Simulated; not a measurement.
W6CO: geometry relaxation (part 1 of 3)

W6CO (slab, 8 atoms in the cell), computed with DFT, PBEsol, plane waves, PAW, PAW set soft_1, no spin polarisation.

The structure derives from an entry of the Crystallography Open Database. Some settings of this run were made unusual or wrong on purpose. The input holds or restrains some coordinates. Forces given for the steps count only the free coordinates.

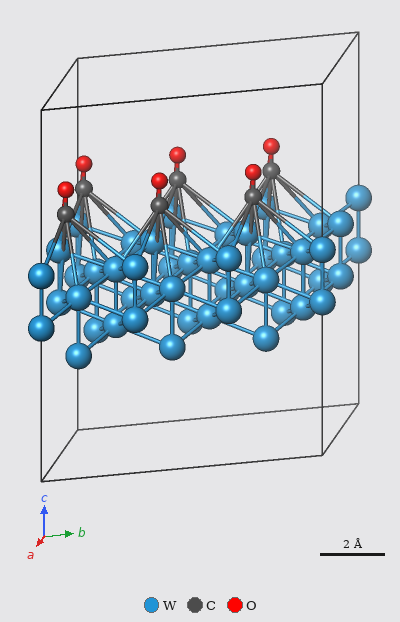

Figure 1. The input geometry (ball-and-stick view of the 2 × 3 repeat of the cell, with the vacuum cut short, seen slightly off an axis). An atom can appear more than once, as a periodic image.

## Outcome

| quantity | value |
| --- | --- |
| outcome | converged under the restraints of the input |
| electrons treated | 94 |
| free energy | −62168.0555 eV |
| Fermi energy | 16.742 eV |
| gap on the k-point mesh | none (metallic) |
| final volume | 123.60 Å³ |
| largest force (length of the vector) at the end, held atoms and coordinates included | 111.499 eV/Å |
| hardware | 2 threads of Arm Neoverse N1, 98 GiB of memory available, shared host |
| wall time | 2.7 min (CPU time 5.1 min) |
| peak memory | 0.4 GiB |

## What went wrong

This input holds a deliberate fault: a lattice far too small (`crystal.lattice`). The atoms are squeezed together and the pressure is enormous. The run converged all the same; its numbers are those of the faulty input and shouldn't be used. Notes on the run: the PAW datasets were made with another functional; the density in the vacuum is higher than it should be, so vacuum levels may be off.

## Input file
```yaml
crystal:
  lattice:
    - [3.12283013, 0.0, 0.0]
    - [-1.56141506, 2.70445022, 0.0]
    - [0.0, 0.0, 14.63520789]
  atoms:
    - { symbol: W, position: [0.6666666667, 0.3333333333, 0.1913194552] }
    - { symbol: W, position: [0.3333333333, 0.6666666667, 0.2348750395] }
    - { symbol: W, position: [0.0, 0.0, 0.2784306238] }
    - { symbol: W, position: [0.6666666667, 0.3333333333, 0.3213647026] }
    - { symbol: W, position: [0.3333333333, 0.6666666667, 0.358676775] }
    - { symbol: W, position: [0.0, 0.0, 0.3949522228] }
    - { symbol: C, position: [0.2222222222, 0.1111111111, 0.4850666586] }
    - { symbol: O, position: [0.2222222222, 0.1111111111, 0.5400710019] }
basis:
  ecutwfc: 420
kpoints:
  mp_grid: { grid: [6, 6, 1] }
hamiltonian:
  xc: pbesol
  pseudopotentials: { kind: paw, paw: { folder: soft_1 } }
scf:
  occupations: { method: gaussian, width: 0.1 }
  max_iter: 75
output:
  forces: true
  eigenvalues: true
relax:
  adjacent_minimum: "off"
  f_tol: 0.025
  max_steps: 16
  constraints: [{ sites: [0, 1, 2, 3, 4, 5] }, { sites: [6, 7], fix: xy }]
efield:
  axis: 3
  dipole_correction: true
  ramp_width: 0.04
```

Run as:
```bash
dft run input.yaml --threads 2 --pin off --max-ram 6144MiB --backend cpu --events-out ev --progress --plain --runs-dir out
```

## Output
```
Warning: [file] the record states the generating functional pbe (its physics header spells it `PBE`), which answers neither for hamiltonian.xc's functional nor for the pbesol family's — results may be inconsistent (PPs are generated against a specific XC)
Warning: [file] the record states the generating functional pbe (its physics header spells it `PBE`), which answers neither for hamiltonian.xc's functional nor for the pbesol family's — results may be inconsistent (PPs are generated against a specific XC)
Warning: [file] the record states the generating functional pbe (its physics header spells it `PBE`), which answers neither for hamiltonian.xc's functional nor for the pbesol family's — results may be inconsistent (PPs are generated against a specific XC)
The last accepted step is kept in [file] (removed where the run ends without a failure and the disk answers)
Engine: dft, aarch64-unknown-linux-gnu
Pseudopotentials: kind: paw
Pseudopotential: W, paw, valence charge 14, recommended cutoff 420 eV (normal), [file]
Pseudopotential: C, paw, valence charge 4, recommended cutoff 420 eV (normal), [file]
Pseudopotential: O, paw, valence charge 6, recommended cutoff 420 eV (normal), [file]
Functional definition: PBEsol
  exchange = pbesol_x
  correlation = pbesol_c
Crystal: 8 atoms, lattice volume = 123.602 Å³
Basis set: ecut = 420 eV, 2377 PW (Γ), exchange–correlation on 48×48×200 points (8 copies of the dense FFT grid, shifted against one another)
Bands: 57, of which v1, the nominal top of the filled ones, is band 47 counted from 1 (46 counted from 0)
Symmetry: 2 space group operations
Space group: Cm (ITA 8), of the structure as read, at distance tolerance 5.0e-5 Å
k-points: 13 of 36 (time reversal used)
Non-local potential: W, projectors of the file, l = 0: 3, l = 1: 2, l = 2: 2, l = 3: 1
Non-local potential: C, projectors of the file, l = 0: 2, l = 1: 2, l = 2: 1
Non-local potential: O, projectors of the file, l = 0: 2, l = 1: 2, l = 2: 1
PAW form: soft (Blöchl's): semilocal exchange-correlation on the pseudo side does not see the compensation charge
PAW frozen core: W, regenerated for the run's functional, and the local potential with it (the file was generated under x = pbe(κ = 0.804, μ = 0.2195149727645171), c = pbe(β = 0.06672455060314922))
PAW frozen core: C, regenerated for the run's functional, and the local potential with it (the file was generated under x = pbe(κ = 0.804, μ = 0.2195149727645171), c = pbe(β = 0.06672455060314922))
PAW frozen core: O, regenerated for the run's functional, and the local potential with it (the file was generated under x = pbe(κ = 0.804, μ = 0.2195149727645171), c = pbe(β = 0.06672455060314922))
PAW one-centre angular grid: W, 590 points (default); XC on 64 Gauss nodes
PAW one-centre angular grid: C, 110 points (default); XC on 64 Gauss nodes
PAW one-centre angular grid: O, 110 points (default); XC on 64 Gauss nodes
Initial density: superposition of atomic densities (neutral atoms: chi_scale 0, normalization atom)
Initial wavefunctions: pseudopotential atomic-orbital guess
Functional: x = pbesol(κ = 0.804, μ = 0.12345679012345678), c = pbesol(β = 0.046)
SCF iter   1: F=—  HF=-62173.134056 eV  |F-HF|=—  |Δ(HF+E_count)|=         —  Δρ=1.72e-1  dr2=2.02e2  ethr=3.10e-3  p=-0.000 e·Å  D=-7.04e-4 V/Å  ΔV_dip=0.01 eV  dr2_dipole=8.35e-2  V_vac-E_F(+/−)=15.57/15.56 eV  ⟨swp⟩=18.1  Hψ=7364  notcnv=0  defer=16
efield: sawtooth ramp at fractional position 0.8457 (placed from the atoms, in the widest stretch of the axis that holds none; the zero of the levels goes with the place), width 0.0400; the density the first Hamiltonian is built on has a dipole p = -0.000 e·Å; the dipole correction subtracts the counter field D = -7.04e-4 V/Å, which shifts the + side's vacuum level by +0.01 eV against the − side's; the planar-averaged density in the ramp window peaks in size at 5.5e-4 e/Å³
preconditioner: auto → LDOS  [insulator: Δε(μ)=0.133 eV  Ē_g=14.258 eV  σ=0.100 eV  W_gap=0.65  n_scr=42 (ndim 8)  ℏωp=22.7 eV  f_vac=0.473  D(μ)=2.26/eV (n_scr^D=8)  ε∞_Penn≈3.5  β→1.0]
SCF iter   2: F=—  HF=-62265.490075 eV  |F-HF|=—  |Δ(HF+E_count)|=    9.24e1  Δρ=3.13e-1  dr2=2.74e3  ethr=3.10e-3  p=-0.126 e·Å  D=-1.84e-1 V/Å  ΔV_dip=2.70 eV  dr2_dipole=1.15e1  V_vac-E_F(+/−)=-7.14/-9.84 eV  ⟨swp⟩=21.9  Hψ=9164  notcnv=0  defer=41  recentre
SCF iter   3: F=—  HF=-62151.337338 eV  |F-HF|=—  |Δ(HF+E_count)|=    1.14e2  Δρ=9.02e-2  dr2=6.92e1  ethr=3.10e-3  p=-0.010 e·Å  D=-1.48e-2 V/Å  ΔV_dip=0.22 eV  dr2_dipole=1.27e-2  V_vac-E_F(+/−)=12.36/12.28 eV  ⟨swp⟩=16.5  Hψ=7316  notcnv=0  defer=73
SCF iter   4: F=—  HF=-62143.134933 eV  |F-HF|=—  |Δ(HF+E_count)|=    8.20e0  Δρ=2.72e-2  dr2=8.76e0  ethr=3.10e-3  p=-0.184 e·Å  D=-2.69e-1 V/Å  ΔV_dip=3.93 eV  dr2_dipole=2.11e-1  V_vac-E_F(+/−)=17.27/13.48 eV  ⟨swp⟩=9.7  Hψ=2994  notcnv=0  defer=81
SCF iter   5: F=—  HF=-62141.960468 eV  |F-HF|=—  |Δ(HF+E_count)|=    1.17e0  Δρ=1.21e-2  dr2=3.78e0  ethr=3.10e-3  p=-0.147 e·Å  D=-2.15e-1 V/Å  ΔV_dip=3.14 eV  dr2_dipole=9.17e-2  V_vac-E_F(+/−)=14.99/11.98 eV  ⟨swp⟩=6.0  Hψ=1635  notcnv=0  defer=64
SCF iter   6: F=—  HF=-62141.416971 eV  |F-HF|=—  |Δ(HF+E_count)|=   5.43e-1  Δρ=8.68e-3  dr2=2.81e0  ethr=3.10e-3  p=-0.107 e·Å  D=-1.56e-1 V/Å  ΔV_dip=2.28 eV  dr2_dipole=4.16e-2  V_vac-E_F(+/−)=12.83/10.62 eV  ⟨swp⟩=5.1  Hψ=898  notcnv=0  defer=49
SCF iter   7: F=—  HF=-62140.673435 eV  |F-HF|=—  |Δ(HF+E_count)|=   7.44e-1  Δρ=4.52e-3  dr2=8.58e-1  ethr=2.99e-3  p=-0.059 e·Å  D=-8.69e-2 V/Å  ΔV_dip=1.27 eV  dr2_dipole=1.82e-2  V_vac-E_F(+/−)=8.95/7.72 eV  ⟨swp⟩=6.1  Hψ=1278  notcnv=0  defer=53
SCF iter   8: F=—  HF=-62140.367268 eV  |F-HF|=—  |Δ(HF+E_count)|=   3.06e-1  Δρ=2.73e-3  dr2=2.62e-2  ethr=9.12e-4  p=0.022 e·Å  D=3.17e-2 V/Å  ΔV_dip=-0.46 eV  dr2_dipole=4.42e-3  V_vac-E_F(+/−)=3.08/3.54 eV  ⟨swp⟩=8.2  Hψ=1889  notcnv=0  defer=50
SCF iter   9: F=—  HF=-62140.371788 eV  |F-HF|=—  |Δ(HF+E_count)|=   4.52e-3  Δρ=1.06e-3  dr2=2.21e-2  ethr=2.78e-5  p=0.047 e·Å  D=6.81e-2 V/Å  ΔV_dip=-1.00 eV  dr2_dipole=7.21e-4  V_vac-E_F(+/−)=2.20/3.19 eV  ⟨swp⟩=6.0  Hψ=2237  notcnv=0  defer=46
SCF iter  10: F=—  HF=-62140.366708 eV  |F-HF|=—  |Δ(HF+E_count)|=   5.08e-3  Δρ=3.13e-4  dr2=3.07e-4  ethr=2.36e-5  p=0.034 e·Å  D=5.00e-2 V/Å  ΔV_dip=-0.73 eV  dr2_dipole=2.38e-5  V_vac-E_F(+/−)=3.01/3.74 eV  ⟨swp⟩=4.5  Hψ=1395  notcnv=0  defer=41
SCF iter  11: F=—  HF=-62140.366756 eV  |F-HF|=—  |Δ(HF+E_count)|=   4.82e-5  Δρ=1.23e-4  dr2=1.53e-5  ethr=1.66e-8  p=0.033 e·Å  D=4.85e-2 V/Å  ΔV_dip=-0.71 eV  dr2_dipole=5.27e-8  V_vac-E_F(+/−)=3.01/3.72 eV  ⟨swp⟩=33.6  Hψ=9847  notcnv=0
SCF iter  12: F=-62140.366754 eV  HF=-62140.366755 eV  |F-HF|=7.75e-7  |Δ(HF+E_count)|=   1.30e-6  Δρ=3.32e-5  dr2=1.50e-6  ethr=1.62e-8  p=0.033 e·Å  D=4.86e-2 V/Å  ΔV_dip=-0.71 eV  dr2_dipole=1.19e-7  V_vac-E_F(+/−)=3.01/3.72 eV  ⟨swp⟩=16.3  Hψ=4933  notcnv=0
WARN: efield: at this solve's end the planar-averaged density reaches 3.22e-4 e/Å³ inside the ramp window [0.7774, 0.9540] (bound 1e-5 e/Å³); the window's nearer edge stands 3.47 Å from this solve's nearest atom along the axis. Its work functions, free energy, forces, stress, dipole, levels and responses can be off, and this figure does not tell by how much. The cell may have no vacuum along `efield.axis`. A short vacuum, a low `basis.ecutwfc` or `basis.ecutrho_ratio` and negative occupations (`scf.occupations.method`) can put density there. See the manual's quickstart, § The vacuum guard
SCF 1 converged in 12 iterations: F = -62140.366754 eV  dr2 = 1.50e-6
  greatest PAW one-centre occupation: 1.020 electrons in one spin orbital (limit 2), on the W atom at site 3 (counted from 0), in its partial waves of l = 1
relax step   1: F+E_penalty+E_count = -62140.36675434 eV  Δ(F+E_penalty+E_count) = +0.000e0 eV  max|allowed force component| = 1.552e2 eV/Å  Δτ_max = 0.0000 Å  (12 SCF iters, dr2 threshold 1.56e-5 eV, accepted)
Initial density: handed on by an earlier stage of this run
Initial wavefunctions: those handed on with the density
SCF iter   1: F=—  HF=-62156.185654 eV  |F-HF|=—  |Δ(HF+E_count)|=         —  Δρ=6.40e-2  dr2=5.65e0  ethr=3.10e-3  p=0.033 e·Å  D=4.86e-2 V/Å  ΔV_dip=-0.71 eV  dr2_dipole=2.38e0  V_vac-E_F(+/−)=3.14/3.85 eV  ⟨swp⟩=10.4  Hψ=3715  notcnv=0  defer=35
efield: sawtooth ramp at fractional position 0.8457 (handed on by an earlier solve), width 0.0400; the density the first Hamiltonian is built on has a dipole p = 0.033 e·Å; the dipole correction subtracts the counter field D = 4.86e-2 V/Å, which shifts the + side's vacuum level by -0.71 eV against the − side's; the planar-averaged density in the ramp window peaks in size at 3.2e-4 e/Å³
preconditioner: auto → LDOS  [metal: Δε(μ)=0.072 eV  Ē_g=12.476 eV  σ=0.100 eV  W_gap=0.35  n_scr=42 (ndim 8)  ℏωp=22.7 eV  f_vac=0.497  D(μ)=4.08/eV (n_scr^D=28)  β→1.0]
SCF iter   2: F=—  HF=-62155.075544 eV  |F-HF|=—  |Δ(HF+E_count)|=    1.11e0  Δρ=2.97e-2  dr2=1.17e0  ethr=3.10e-3  p=-0.143 e·Å  D=-2.10e-1 V/Å  ΔV_dip=3.07 eV  dr2_dipole=1.84e-1  V_vac-E_F(+/−)=6.75/3.68 eV  ⟨swp⟩=6.2  Hψ=2444  notcnv=0  defer=43
SCF iter   3: F=—  HF=-62154.781830 eV  |F-HF|=—  |Δ(HF+E_count)|=   2.94e-1  Δρ=4.69e-3  dr2=1.43e-1  ethr=1.25e-3  p=-0.110 e·Å  D=-1.61e-1 V/Å  ΔV_dip=2.36 eV  dr2_dipole=6.85e-2  V_vac-E_F(+/−)=6.05/3.69 eV  ⟨swp⟩=4.2  Hψ=1854  notcnv=0  defer=44
SCF iter   4: F=—  HF=-62154.777460 eV  |F-HF|=—  |Δ(HF+E_count)|=   4.37e-3  Δρ=3.07e-3  dr2=2.60e-2  ethr=1.52e-4  p=-0.122 e·Å  D=-1.78e-1 V/Å  ΔV_dip=2.61 eV  dr2_dipole=8.43e-3  V_vac-E_F(+/−)=6.29/3.68 eV  ⟨swp⟩=3.5  Hψ=1595  notcnv=0  defer=42
SCF iter   5: F=—  HF=-62154.772381 eV  |F-HF|=—  |Δ(HF+E_count)|=   5.08e-3  Δρ=7.96e-4  dr2=1.78e-3  ethr=2.77e-5  p=-0.126 e·Å  D=-1.84e-1 V/Å  ΔV_dip=2.69 eV  dr2_dipole=7.14e-4  V_vac-E_F(+/−)=6.37/3.68 eV  ⟨swp⟩=3.8  Hψ=1680  notcnv=0  defer=42
SCF iter   6: F=—  HF=-62154.772367 eV  |F-HF|=—  |Δ(HF+E_count)|=   1.36e-5  Δρ=1.99e-4  dr2=5.45e-5  ethr=1.06e-7  p=-0.128 e·Å  D=-1.88e-1 V/Å  ΔV_dip=2.75 eV  dr2_dipole=2.73e-7  V_vac-E_F(+/−)=6.43/3.68 eV  ⟨swp⟩=24.7  Hψ=8320  notcnv=0
SCF iter   7: F=-62154.772368 eV  HF=-62154.772370 eV  |F-HF|=2.20e-6  |Δ(HF+E_count)|=   2.56e-6  Δρ=7.63e-5  dr2=6.46e-6  ethr=5.80e-8  p=-0.128 e·Å  D=-1.88e-1 V/Å  ΔV_dip=2.75 eV  dr2_dipole=3.77e-7  V_vac-E_F(+/−)=6.44/3.69 eV  ⟨swp⟩=13.4  Hψ=4500  notcnv=0
WARN: efield: at this solve's end the planar-averaged density reaches 3.31e-4 e/Å³ inside the ramp window [0.7774, 0.9540] (bound 1e-5 e/Å³); the window's nearer edge stands 3.28 Å from this solve's nearest atom along the axis. Its work functions, free energy, forces, stress, dipole, levels and responses can be off, and this figure does not tell by how much. The cell may have no vacuum along `efield.axis`. A short vacuum, a low `basis.ecutwfc` or `basis.ecutrho_ratio` and negative occupations (`scf.occupations.method`) can put density there. See the manual's quickstart, § The vacuum guard
SCF 2 converged in 7 iterations: F = -62154.772368 eV  dr2 = 6.46e-6
[... from here on the iterations of each SCF are left out, up to the last one ...]
relax step   2: F+E_penalty+E_count = -62154.77236782 eV  Δ(F+E_penalty+E_count) = -1.441e1 eV  max|allowed force component| = 3.420e1 eV/Å  Δτ_max = 0.1948 Å  (7 SCF iters, dr2 threshold 1.00e-4 eV, accepted)
efield: sawtooth ramp at fractional position 0.8457 (handed on by an earlier solve), width 0.0400; the density the first Hamiltonian is built on has a dipole p = -0.128 e·Å; the dipole correction subtracts the counter field D = -1.88e-1 V/Å, which shifts the + side's vacuum level by +2.75 eV against the − side's; the planar-averaged density in the ramp window peaks in size at 3.3e-4 e/Å³
preconditioner: auto → LDOS  [metal: Δε(μ)=0.071 eV  Ē_g=12.403 eV  σ=0.100 eV  W_gap=0.38  n_scr=42 (ndim 8)  ℏωp=22.7 eV  f_vac=0.475  D(μ)=3.67/eV (n_scr^D=10)  β→1.0]
WARN: efield: at this solve's end the planar-averaged density reaches 3.17e-4 e/Å³ inside the ramp window [0.7774, 0.9540] (bound 1e-5 e/Å³); the window's nearer edge stands 3.08 Å from this solve's nearest atom along the axis. Its work functions, free energy, forces, stress, dipole, levels and responses can be off, and this figure does not tell by how much. The cell may have no vacuum along `efield.axis`. A short vacuum, a low `basis.ecutwfc` or `basis.ecutrho_ratio` and negative occupations (`scf.occupations.method`) can put density there. See the manual's quickstart, § The vacuum guard
SCF 3 converged in 6 iterations: F = -62161.729209 eV  dr2 = 6.64e-6
```
